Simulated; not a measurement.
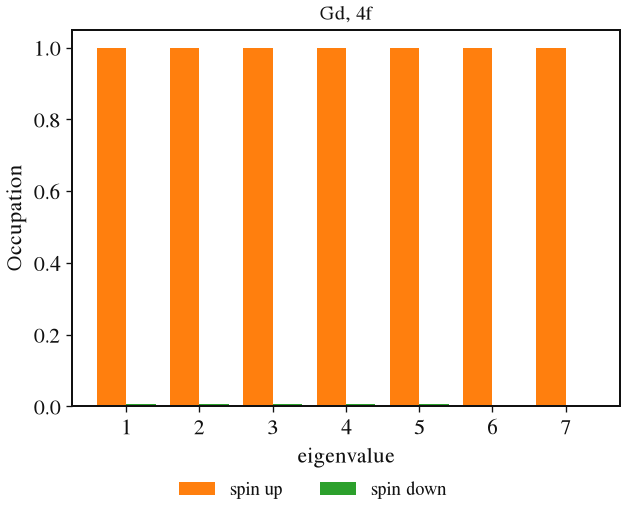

Eigenvalues of the local occupation matrix of the f shell (Löwdin-orthogonalised atomic projectors).

Input of the run:

```
crystal:
  lattice:
    - [5.0758063386, 0.0, 0.0]
    - [-2.5379031693, 4.3957772339, 0.0]
    - [0.0, 0.0, 3.029029974]
  atoms:
    - { symbol: Gd, position: [0.0, 0.0, 0.0], spin: 7.0 }
    - { symbol: Co, position: [0.5, 0.0, 0.5], spin: 1.5 }
    - { symbol: Co, position: [0.5, 0.5, 0.5], spin: 1.5 }
    - { symbol: Co, position: [0.0, 0.5, 0.5], spin: 1.5 }
    - { symbol: B, position: [0.3333333333, 0.6666666667, 0.0] }
    - { symbol: B, position: [0.6666666667, 0.3333333333, 0.0] }
basis:
  ecutwfc: 420
  ecutrho_ratio: 4
kpoints:
  mp_grid: { grid: [3, 3, 5] }
hamiltonian:
  xc: pbe
  hubbard: { sites: [{ species: Gd, l: f, u_eff: 6.0 }] }
scf:
  occupations: { method: gaussian, width: 0.05 }
output:
  forces: true
  stress: true
  eigenvalues: true
  populations: true
  hubbard: { sites: [{ species: Gd, l: f }] }
magnetization:
  spin_polarized: true
```

Launched with:
```bash
dft run input.yaml --threads 4 --pin off --max-ram 8192MiB --backend cpu --events-out ev --progress --plain --runs-dir out
```

How many states of the shell are filled, counting eigenvalues over 0.6?

Answer. Counting eigenvalues over 0.6 as filled, Gd has 7 filled f states (f⁷), 7 up and 0 down; the eigenvalues sum to 7.0.

Some starting moments didn't survive the run. The k mesh is coarse for this system. Spin-orbit coupling is left out, which matters for Gd. Open shells can settle in several states, and this one need not be the lowest.

The PBE+U single point behind this (6 atoms in its input) needed 13 s on 4 threads of AMD EPYC 7R43 (Zen 3), with a peak memory of 0.61 GiB. The host was shared, so the time is rough. The program was a development build.
